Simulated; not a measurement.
## Sharvin conductance of Cd (P6_3/mmc)

Is Cd (P6_3/mmc) a good ballistic conductor along one low-index direction?

Method: plane-wave DFT, PBE, fully relativistic PAW files, spin-orbit coupling; ballistic transport by layer matching (Landauer), zero bias.

### 1. Starting point

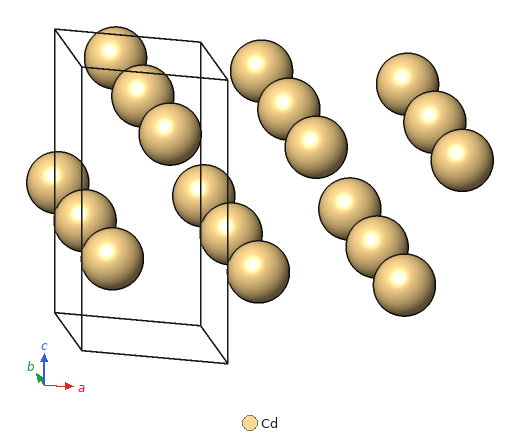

Start, viewed slightly off an axis; cadmium orange. 3×3×1 cells are drawn.

### 2. The bulk crystal

A single point of the primitive cell comes first: the pressure and the density of states show where the cell and the Fermi level stand.

The input, input.yaml:

```yaml
crystal:
  lattice:
    - [2.97887, 0.0, 0.0]
    - [-1.489435, 2.5797770946, 0.0]
    - [0.0, 0.0, 5.61765]
  atoms:
    - { symbol: Cd, position: [0.3333333333, 0.6666666667, 0.25] }
    - { symbol: Cd, position: [0.6666666667, 0.3333333333, 0.75] }
hamiltonian:
  xc: pbe
  pseudopotentials: { kind: paw_fr }
scf:
  occupations: { method: fermi_dirac, width: 0.05 }
magnetization:
  noncollinear: true
  spin_orbit: true
kpoints:
  mp_grid: { grid: [16, 16, 7] }
output:
  dos: { projected: false, e_range: [-8, 6], de: 0.05 }
  forces: true
  stress: true
```

Launch:

```bash
$ dft run input.yaml --threads 2 --pin off --max-ram 4096MiB --backend cpu --events-out ev --progress --plain --runs-dir out
```

Numbers of over 12 decimals in the logs are rounded to 6 here.

What it wrote:

```text
Engine: dft, aarch64-unknown-linux-gnu
Pseudopotentials: kind: paw_fr
Pseudopotential: Cd, paw_fr, valence charge 20, recommended cutoff 420 eV (normal), Cd.paw#standard-fr
Functional definition: PBE
  parameter kappa = 0.804
  parameter beta = 0.066725
  exchange = pbe_x(kappa = kappa, mu = beta*pi^2/3)
  correlation = pbe_c(beta = beta)
non-collinear run that drives no moment, with spin-orbit: no starting moment large enough to seed its density (crystal.atoms[].spin), no starting occupations that ask for one, no magnetisation constraint and no magnetic field, so the semilocal B_xc is pinned to zero
Crystal: 2 atoms, lattice volume = 43.171 Å³
Basis set: ecut = 420 eV, 835 PW (Γ), exchange–correlation on 40×40×80 points (8 copies of the dense FFT grid, shifted against one another)
Bands: 48, of which v1, the nominal top of the filled ones, is band 40 counted from 1 (39 counted from 0)
Symmetry: 24 space group operations + 24 with time reversal
Magnetic group: BNS 194.264 (UNI 1494), of the structure as read, at distance tolerance 3.5e-5 Å
k-points: 120 of 1792
Projection manifold: j_resolved (fully-relativistic pseudo-atomic orbitals)
Non-local potential: Cd, projectors of the file, l = 0: 3, l = 1: 4, l = 2: 4, l = 3: 2
PAW form: soft (Blöchl's): semilocal exchange-correlation on the pseudo side does not see the compensation charge
PAW one-centre angular grid: Cd, 590 points (default); XC on 64 Gauss nodes
Initial density: superposition of atomic densities (chi_scale 0.1, normalization cell)
Initial wavefunctions: pseudopotential atomic-orbital guess
Functional: x = pbe(κ = 0.804, μ = 0.219515), c = pbe(β = 0.066725)
SCF iter   1: F=—  HF=-16514.380896 eV  |F-HF|=—  |Δ(HF+E_count)|=         —  Δρ=2.78e-2  dr2=4.05e-1  dr2_m=0.00e0 (ungated)  ethr=3.10e-3  |M|=0.00e0 ∫|m|=0.00e0 μB  |m|>n=0.0e0 m-floor=0.0e0 τ_xc=0.0e0  β_m=0.30  ⟨swp⟩=8.9  Hψ=13808  notcnv=0  defer=16
preconditioner: auto → Kerker (q_TF=auto, 2.694 Å⁻¹)  [metal: Δε(μ)=0.036 eV  Ē_g=12.874 eV  σ=0.050 eV  W_gap=0.18  n_scr=22 (ndim 8)  ℏωp=27.7 eV  f_vac=0.000  D(μ)=0.60/eV (n_scr^D=2)]
spin=Noncollinear: Kerker preconditioning applied to the charge; magnetization (m_x, m_y, m_z) channels mix plain (no charge-response kernel on spin).
SCF iter   2: F=—  HF=-16514.324643 eV  |F-HF|=—  |Δ(HF+E_count)|=   5.63e-2  Δρ=2.07e-2  dr2=2.31e-1  dr2_m=0.00e0 (ungated)  ethr=1.01e-3  |M|=0.00e0 ∫|m|=0.00e0 μB  |m|>n=0.0e0 m-floor=0.0e0 τ_xc=0.0e0  β_m=0.65  ⟨swp⟩=2.0  Hψ=3644  notcnv=0  defer=284
SCF iter   3: F=—  HF=-16514.268576 eV  |F-HF|=—  |Δ(HF+E_count)|=   5.61e-2  Δρ=6.04e-3  dr2=7.69e-3  dr2_m=0.00e0 (ungated)  ethr=5.78e-4  |M|=0.00e0 ∫|m|=0.00e0 μB  |m|>n=0.0e0 m-floor=0.0e0 τ_xc=0.0e0  β_m=0.82  ⟨swp⟩=2.0  Hψ=4499  notcnv=0  defer=300
SCF iter   4: F=—  HF=-16514.271046 eV  |F-HF|=—  |Δ(HF+E_count)|=   2.47e-3  Δρ=1.90e-3  dr2=1.95e-3  dr2_m=0.00e0 (ungated)  ethr=1.92e-5  |M|=0.00e0 ∫|m|=0.00e0 μB  |m|>n=0.0e0 m-floor=0.0e0 τ_xc=0.0e0  β_m=0.91  ⟨swp⟩=2.0  Hψ=5751  notcnv=0  defer=302
SCF iter   5: F=—  HF=-16514.270893 eV  |F-HF|=—  |Δ(HF+E_count)|=   1.54e-4  Δρ=5.18e-4  dr2=1.06e-4  dr2_m=0.00e0 (ungated)  ethr=4.87e-6  |M|=0.00e0 ∫|m|=0.00e0 μB  |m|>n=0.0e0 m-floor=0.0e0 τ_xc=0.0e0  β_m=0.96  ⟨swp⟩=2.3  Hψ=4056  notcnv=0  defer=302
SCF iter   6: F=—  HF=-16514.270878 eV  |F-HF|=—  |Δ(HF+E_count)|=   1.45e-5  Δρ=9.37e-5  dr2=3.47e-6  dr2_m=0.00e0 (ungated)  ethr=2.66e-7  |M|=0.00e0 ∫|m|=0.00e0 μB  |m|>n=0.0e0 m-floor=0.0e0 τ_xc=0.0e0  β_m=0.98  ⟨swp⟩=2.0  Hψ=4162  notcnv=0  defer=302
SCF iter   7: F=—  HF=-16514.270886 eV  |F-HF|=—  |Δ(HF+E_count)|=   8.41e-6  Δρ=2.29e-5  dr2=2.54e-7  dr2_m=0.00e0 (ungated)  ethr=8.68e-9  |M|=0.00e0 ∫|m|=0.00e0 μB  |m|>n=0.0e0 m-floor=0.0e0 τ_xc=0.0e0  β_m=0.99  ⟨swp⟩=2.0  Hψ=4126  notcnv=0  defer=302
SCF iter   8: F=-16514.270887 eV  HF=-16514.270887 eV  |F-HF|=3.35e-9  |Δ(HF+E_count)|=   5.34e-8  Δρ=4.56e-6  dr2=1.00e-8  dr2_m=0.00e0 (ungated)  ethr=2.50e-10  |M|=0.00e0 ∫|m|=0.00e0 μB  |m|>n=0.0e0 m-floor=0.0e0 τ_xc=0.0e0  ⟨swp⟩=8.7  Hψ=10706  notcnv=0
SCF 1 converged in 8 iterations: F = -16514.270887 eV  dr2 = 1.00e-8
  greatest PAW one-centre occupation: 1.000 electrons in one spin orbital (limit 2), on the Cd atom at site 1 (counted from 0), in its partial waves of l = 0
SCF converged after 8 iterations
Magnetization: |M| = 0.0000 μB,  M = (+0.0000, +0.0000, +0.0000) μB
Absolute magnetization: 0.0000 μB (∫|m|)
  site 0: m = (+0.0000, +0.0000, +0.0000) μB, |m| = 0.0000 μB  (R = 1.23 Å)
  site 1: m = (+0.0000, +0.0000, +0.0000) μB, |m| = 0.0000 μB  (R = 1.23 Å)
Free energy (F): -16514.270887 eV
Harris-Foulkes:  -16514.270887 eV  (|F-HF|=3.35e-9)
Internal energy: -16514.266146 eV  (E = F + TS)
E sigma→0 (E₀):  -16514.268516 eV
Entropy (-TS):   -0.004741 eV (-2.370 meV/atom)
Fermi energy:    14.726203 eV
--- Per-component energies (eV) ---
  E_band       = -790.669435
  E_kinetic    = 1010.123734
  E_local      = -5874.832720  (includes V_loc(G=0)·N_el)
  E_nonlocal   = 60.238266
  E_hartree    = 2766.496003
  E_xc         = -354.827132
  E_vxc        = -445.132718  (∫ρ·V_xc dr)
  E_paw        = -8166.831917  (= ΣΔE_a)
  E_vpaw       = -1074.064607  (= ΣTr[D̂ρ^β])
  E_aug_tail   = 0.000029  (compensation charges beyond the density's cutoff)
  E_ewald      = -5954.632409
  E_smearing   = -0.004741  (= −TS)
  E_closure    = 0.000000  (closes the sum)
  Σ components = -16514.270887   (vs F -16514.270887, Δ=0.00e0)
--- Forces (eV/Å), atoms counted from 1 ---
  atom   1  Cd     0.00000000     0.00000000     0.00000000
  atom   2  Cd     0.00000000    -0.00000000    -0.00000000
  max |Σ_I F_I| component: 0.00e0 eV/Å
--- Stress (GPa, compression-positive) ---
        3.083821       0.000000       0.000000
        0.000000       3.083821       0.000000
        0.000000       0.000000       2.023155
  P = ⅓ Tr σ = 2.7303 GPa (27.303 kbar)
--- Band table (eV; the first three rows and the last of 120) ---
  k-point 0: bands = [... 36 lower, 6.4398, 6.4398, 11.6595, 11.6595, 11.6922, 11.6922, 25.0091, 25.0091, ... 4 higher]
  k-point 1: bands = [... 36 lower, 6.4294, 6.4294, 10.1685, 10.1685, 13.3815, 13.3815, 23.8610, 23.8610, ... 4 higher]
  k-point 2: bands = [... 36 lower, 6.3995, 6.3995, 8.8726, 8.8726, 15.2695, 15.2695, 21.7405, 21.7405, ... 4 higher]
  k-point 119: bands = [... 36 lower, 14.7401, 14.7401, 15.4115, 15.4115, 16.2657, 16.2657, 16.6255, 16.6255, ... 4 higher]
```

The job ended after 35 s (2 threads of Arm Neoverse N1, shared host; peak memory 0.6 GiB; 69 s of CPU time).

This step gave:

- free energy: -16514.2709 eV
- energy at zero smearing: -16514.2685 eV
- Fermi energy: 14.73 eV
- pressure: 2.730 GPa

The density of states has structure finer than the step of the table below, so its rows give means over 0.5 eV, whole bins alone (the curve runs from -8 to 3.95 eV). Peaks (eV: height): -1.25: 0.836, 0.85: 0.820, 1.45: 1.07, 2.65: 1.10.

Cut short of the highest computed levels, where the bands run out. Density of states against energy, zero at the Fermi level; means over each step:

```csv
energy (eV),density of states (states/eV a cell)
-7.5,0.271
-7.0,0.283
-6.5,0.334
-6.0,0.373
-5.5,0.405
-5.0,0.440
-4.5,0.472
-4.0,0.507
-3.5,0.546
-3.0,0.596
-2.5,0.641
-2.0,0.632
-1.5,0.692
-1.0,0.674
-0.5,0.613
0.0,0.425
0.5,0.583
1.0,0.793
1.5,0.972
2.0,0.822
2.5,0.941
3.0,0.974
3.5,0.789
```

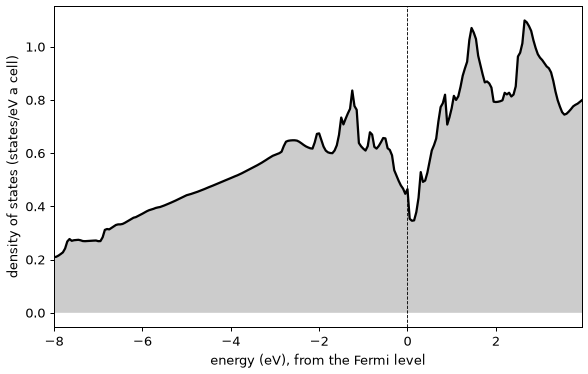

Density of states, plotted against energy.

The pressure of 2.7 GPa shows that this functional would expand the cell, by an amount that the stiffness sets; the lattice is kept as given.

### 3. Current along the normal of (001)

The cell is set up so that its first two vectors span the (001) plane. A perfect crystal passes every channel, so the count of right-moving states at the Fermi level is the result. The mesh across the current, 28×28, is finer than the density's, because channels open and close sharply across the zone. Energies from -0.27 to 0.27 eV in steps of 0.036 eV cover the slope of the Fermi function at 300 K, so the program can form a conductance.

input.yaml, the sections that differ from step 2:

```yaml
crystal:
  lattice:
    - [2.97887, 0.0, 0.0]
    - [-1.489435, 2.5797770946, 0.0]
    - [0.0, 0.0, 5.61765]
  atoms:
    - { symbol: Cd, position: [0.6666666667, 0.3333333333, 0.25] }
    - { symbol: Cd, position: [0.3333333333, 0.6666666667, 0.75] }
kpoints:
  mp_grid: { grid: [15, 15, 7] }
output:
  transmission:
    leads: [[0, 0]]
    kmesh: [28, 28]
    e_range: [-0.27, 0.27]
    de: 0.036
# hamiltonian, scf, magnetization: as in step 2
```

What it wrote:

```text
[...]
Crystal: 2 atoms, lattice volume = 43.171 Å³
Basis set: ecut = 420 eV, 835 PW (Γ)
Bands: 48, of which v1, the nominal top of the filled ones, is band 40 counted from 1 (39 counted from 0)
Symmetry: 24 space group operations + 24 with time reversal
[...]
k-points: 108 of 1575
Projection manifold: j_resolved (fully-relativistic pseudo-atomic orbitals)
[...]
SCF iter   1: F=—  HF=-16514.383877 eV  |F-HF|=—  |Δ(HF+E_count)|=         —  Δρ=2.79e-2  dr2=4.08e-1  dr2_m=0.00e0 (ungated)  ethr=3.10e-3  |M|=0.00e0 ∫|m|=0.00e0 μB  |m|>n=0.0e0 m-floor=0.0e0 τ_xc=0.0e0  β_m=0.30  ⟨swp⟩=8.8  Hψ=12401  notcnv=0  defer=4
[...]
SCF iter   8: F=-16514.273848 eV  HF=-16514.273848 eV  |F-HF|=3.50e-9  |Δ(HF+E_count)|=   5.05e-8  Δρ=4.67e-6  dr2=1.08e-8  dr2_m=0.00e0 (ungated)  ethr=2.50e-10  |M|=0.00e0 ∫|m|=0.00e0 μB  |m|>n=0.0e0 m-floor=0.0e0 τ_xc=0.0e0  ⟨swp⟩=7.0  Hψ=7356  notcnv=0
SCF 1 converged in 8 iterations: F = -16514.273848 eV  dr2 = 1.08e-8
[...]
transmission: 56 of 560 steps passed
transmission: 112 of 560 steps passed
[...]
transmission: 560 of 560 steps passed
SCF converged after 8 iterations
Magnetization: |M| = 0.0000 μB,  M = (+0.0000, +0.0000, +0.0000) μB
Absolute magnetization: 0.0000 μB (∫|m|)
  site 0: m = (+0.0000, +0.0000, +0.0000) μB, |m| = 0.0000 μB  (R = 1.23 Å)
  site 1: m = (+0.0000, +0.0000, +0.0000) μB, |m| = 0.0000 μB  (R = 1.23 Å)
Free energy (F): -16514.273848 eV
[...]
Internal energy: -16514.269926 eV  (E = F + TS)
E sigma→0 (E₀):  -16514.271887 eV
Entropy (-TS):   -0.003922 eV (-1.961 meV/atom)
Fermi energy:    14.821139 eV
[...]
--- Band table (eV; the first three rows and the last of 108) ---
  k-point 0: bands = [... 36 lower, 6.4392, 6.4392, 11.6608, 11.6608, 11.6915, 11.6915, 25.0090, 25.0090, ... 4 higher]
  k-point 1: bands = [... 36 lower, 6.4288, 6.4288, 10.1689, 10.1689, 13.3818, 13.3818, 23.8610, 23.8610, ... 4 higher]
  k-point 2: bands = [... 36 lower, 6.3989, 6.3989, 8.8731, 8.8731, 15.2698, 15.2698, 21.7405, 21.7405, ... 4 higher]
  k-point 107: bands = [... 36 lower, 15.5104, 15.5104, 15.6365, 15.6365, 16.1801, 16.1801, 16.4300, 16.4300, ... 4 higher]
--- Transmission ---
  basis      : 61 plane waves across, 7 finite elements along
  points     : 80, standing for a mesh of 28 x 28
  filling    : by the input's occupations and mesh, since the crystals that have channels conduct as metals do. If one of these is a semiconductor, that mesh has misplaced its level
  energies   : 16 from -0.270000 to 0.270000 eV about the Fermi level, 0.036000 eV apart; the leads are filled to 0.000000 eV, and channels, transmission and decay are at 0.018000 eV
  crystal 0  : Cd2, at the sites [0, 0], period 5.6177 Å: whole cells are its period
    offset         : up to 0.0000 Å between an atom of the period and one for which it stands
    filled         : 92.9 meV over the level at which it is neutral
    channels       : 1.211735e0 of both spins
    conductance    : 6.1862e14 S/m² at 300 K; may be off by some 0.0 % by where its bands' edges are placed, 7.9 % from the k-mesh, 0.2 % from the distance to neutral
    slowest decay  : 0.0151 /Å at (0.4643, 0.0357)
```

Wall time 4.4 min (2 threads); peak memory 0.57 GiB.

Numbers from this step:

```yaml
free_energy: -16514.2738 eV
energy_at_zero_smearing: -16514.2719 eV
fermi_energy: 14.82 eV
cell_area: 7.685 Å²
ballistic_conductance_of_the_lead: 6.19e14 S/m²
estimated_errors_of_the_lead_s_conductance: 0, 7.9, 0.2 % (band edges, k-mesh, distance from neutral)
lead_conductance_per_cell: 0.6136 G₀
```

Both spins together. The open channels, zone mean, lead by energy, zero at the Fermi level:

```csv
energy (eV),"open channels, zone mean, lead"
-0.270,1.35
-0.234,1.30
-0.198,1.27
-0.162,1.24
-0.126,1.27
-0.090,1.24
-0.054,1.15
-0.018,1.21
0.018,1.21
0.054,1.30
0.090,1.33
0.126,1.27
0.162,1.38
0.198,1.33
0.234,1.32
0.270,1.43
```

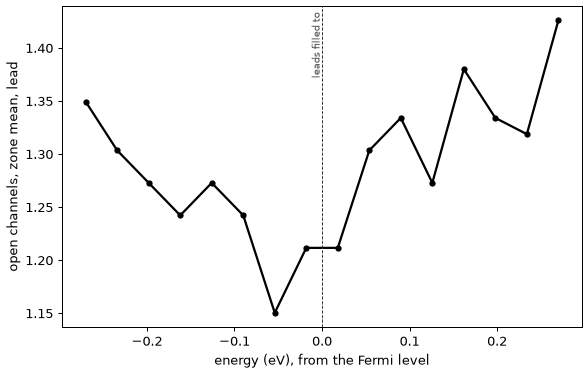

Open channels, zone mean, lead, plotted against energy.

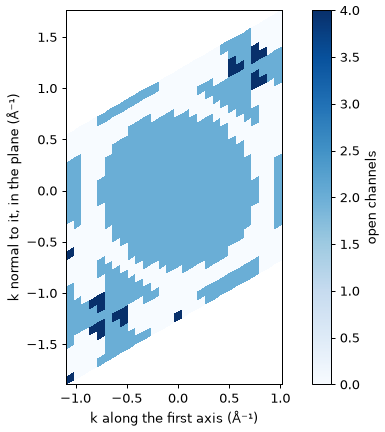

Open channels over k1 and k2. At -0.0180 eV from the Fermi level (the log's summary may quote the solved energy on the other side of it), spin spinor.

Spin spinor, k parallel (0, 0); listed up to 1.5 Å⁻¹. The Im kz of the slowest decaying states by energy, zero at the Fermi level:

```csv
energy (eV),decay 1 (Å⁻¹),decay 2 (Å⁻¹)
-0.270,1.40,1.42
-0.234,1.40,1.42
-0.198,1.40,1.42
-0.162,1.40,1.42
-0.126,1.40,1.42
-0.090,1.40,1.42
-0.054,1.40,1.42
-0.018,1.40,1.42
0.018,1.40,1.42
0.054,1.40,1.41
0.090,1.40,1.41
0.126,1.40,1.41
0.162,1.40,1.41
0.198,1.40,1.41
0.234,1.40,1.41
0.270,1.40,1.41
```

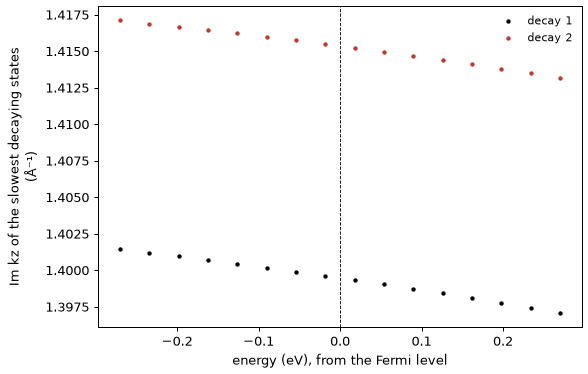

Im kz of the slowest decaying states, plotted against energy.

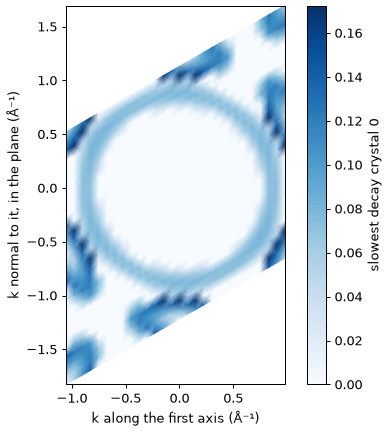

Slowest decay crystal 0 over k1 and k2. At -0.0180 eV from the Fermi level (the log's summary may quote the solved energy on the other side of it), spin spinor.

The program's largest error estimate for it is 7.9 %, from the k-mesh.

By hand: G/A = G0 N/A = 7.748×10⁻⁵ S × 0.6136 / 7.685×10⁻²⁰ m² = 0.619×10¹⁵ S/m², with N the thermal mean of the channels per spin.

[end of part 1 of 2]

[Logs are printed without paths, hosts, clocks, repeated set-up lines and the standing remarks that a program may print on its own settings, such as how far it seeks lower states.]

[Hosts, paths, dates, database ids (printed as entryN), source tags and the programs' standing remarks are cut or masked in the printed files.]
